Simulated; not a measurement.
# SbH₄− (triplet): trial inputs and their diagnosis at a displaced geometry (v2)

3 inputs are run for SbH₄− (triplet) as typed; the log has to tell whether the result can be used and what must change.

Computed with an electronic-structure code, Gaussian basis. Level: the settings change from run to run.

24 further runs of the same task are left out: 9 that didn't finish, 15 set aside as unsound or not needed.

## Step 1: The geometry

The geometry is a PBE0/def2-TZVPD stationary point (not a proven minimum) with its atoms shifted at random (size 0.100 Å). No spin-orbit coupling is included. Elements past krypton take def2 core potentials.

5 atoms, charge -1, spin multiplicity 3.

Atoms are counted from 1 here; the program's logs count them from 0.

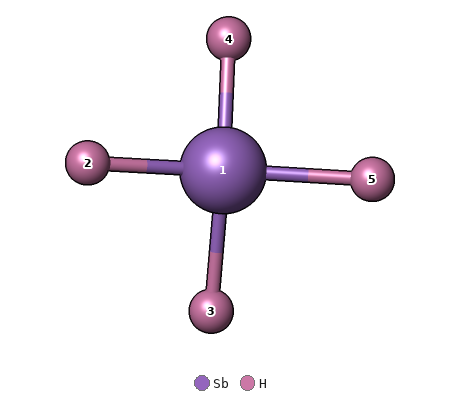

The structure; antimony purple, hydrogen pink; atoms are numbered from 1 in the order of the file.

## Step 2: Input 1

File in.yaml:

```yaml
crystal:
  periodic: [false, false, false]
  atoms:
    - {symbol: Sb, position_ang: [0.002936, 0.001550, 0.000358]}
    - {symbol: H, position_ang: [0.194005, 1.303779, 1.318880]}
    - {symbol: H, position_ang: [-0.620302, -1.300087, 1.264874]}
    - {symbol: H, position_ang: [-0.348852, 1.202628, -1.300603]}
    - {symbol: H, position_ang: [0.420418, -1.393569, -1.326342]}
basis:
  gaussian: {orbitals: def2-SVPD}
total_charge: -1
magnetization: {spin_polarized: false, initial_magnetization: 2}
hamiltonian: {xc: pbe}
correlation: {method: fic_mrcisd_q, electrons: valence, active_space: {window: {electrons: 4, orbitals: 4}}}
```

Command:

```sh
$ dft run in.yaml --threads 1 --pin off --events-out ev --progress --plain --max-ram 2393MiB
```

Standard output:

```text
Error: invalid value for `correlation.active_space`: it starts from restricted Hartree–Fock orbitals; set hamiltonian.xc: hf without magnetization.spin_polarized
```

It took 0.03 s on 1 thread of Arm Neoverse V1, shared host.

**Diagnosis.** The run was refused. An active space is asked on a functional's orbitals. To mend it, start from Hartree-Fock.

## Step 3: Input 2

File in.yaml:

```yaml
crystal:
  periodic: [false, false, false]
  atoms:
    - {symbol: Sb, position_ang: [0.002936, 0.001550, 0.000358]}
    - {symbol: H, position_ang: [0.194005, 1.303779, 1.318880]}
    - {symbol: H, position_ang: [-0.620302, -1.300087, 1.264874]}
    - {symbol: H, position_ang: [-0.348852, 1.202628, -1.300603]}
    - {symbol: H, position_ang: [0.420418, -1.393569, -1.326342]}
basis:
  gaussian: {orbitals: def2-mTZVP}
total_charge: -1
magnetization: {spin_polarized: false, initial_magnetization: 2}
correlation: {active_space: {ras: {orbitals: [4, 2, 33], electrons: 11, max_holes: 2, max_particles: 2}, fixed_orbitals: true}}
scf: {lower_state_search: off}
```

Same command.

Standard output:

```text
Functional definition: HF
  name "HF"
  cite "Fock, Z. Phys. 61, 126 (1930) doi:10.1007/BF01340294"
  parent pbe
  exchange = exact_x
  correlation = 0
these checks for a lower state are left out or cut short: stability, starts, cluster_reference, orbital_swaps, neighbouring_geometries, increment
560 factors; integrals over basis functions are off by at most 2.0e-4 eV
mean field evaluation 1: about -6567.8311 eV, gradient 1.4e1 eV
mean field evaluation 2: about -6567.8326 eV, gradient 1.4e1 eV
mean field evaluation 4: about -6568.7686 eV, gradient 1.2e0 eV
mean field evaluation 8: about -6568.7986 eV, gradient 4.1e-3 eV
mean field -6568.79857466 eV, -241.3988951272 hartree, gradient 4.8e-6 eV, S^2 2.000000; 0 other end points of the search recorded, 0 dependent functions left out
reference -6568.79857466 eV, -241.3988951272 hartree; 15, 13 occupied and 33, 35 virtual orbitals, 560 factors
Error: 11 electrons in 39 orbitals form no window around the highest filled level of the reference
```

Wall time 0.48 s (1 thread of Arm Neoverse V1, shared host).

Diagnosis: The run stopped with an error. The electron count of the restricted space is wrong. Fix: count the correlated electrons again.

## Step 4: Input 3

File in.yaml:

```yaml
crystal:
  periodic: [false, false, false]
  atoms:
    - {symbol: Sb, position_ang: [0.002936, 0.001550, 0.000358]}
    - {symbol: H, position_ang: [0.194005, 1.303779, 1.318880]}
    - {symbol: H, position_ang: [-0.620302, -1.300087, 1.264874]}
    - {symbol: H, position_ang: [-0.348852, 1.202628, -1.300603]}
    - {symbol: H, position_ang: [0.420418, -1.393569, -1.326342]}
basis:
  gaussian: {orbitals: def2-mTZVP}
total_charge: -1
magnetization: {spin_polarized: true, initial_magnetization: 3}
hamiltonian: {xc: {name: r2SCAN}}
correlation: {method: bccd_t, electrons: outside_noble_gas, diis_vectors: 4}
scf: {lower_state_search: off}
```

The command is unchanged.

Standard output:

```text
Error: a molecule whose nuclei and cores have a total charge of 27 cannot have a net charge of -1 together with 3 unpaired electrons
```

Wall time 0.03 s (1 thread of Arm Neoverse V1, shared host).

Diagnosis: The run was refused. The number of unpaired electrons doesn't fit the electron count. Fix: make charge and initial_magnetization agree.

## Step 5: How the runs ended

```tsv
input	level	ended	cause	time
1	MRCISD+Q(4,4)/def2-SVPD	refused	an active space is asked on a functional's orbitals	0.03 s
2	CISD/def2-mTZVP	stopped by an error	the electron count of the restricted space is wrong	0.48 s
3	BCCD(T)/def2-mTZVP	refused	the number of unpaired electrons doesn't fit the electron count	0.03 s
```

2 refused, 1 stopped by an error.
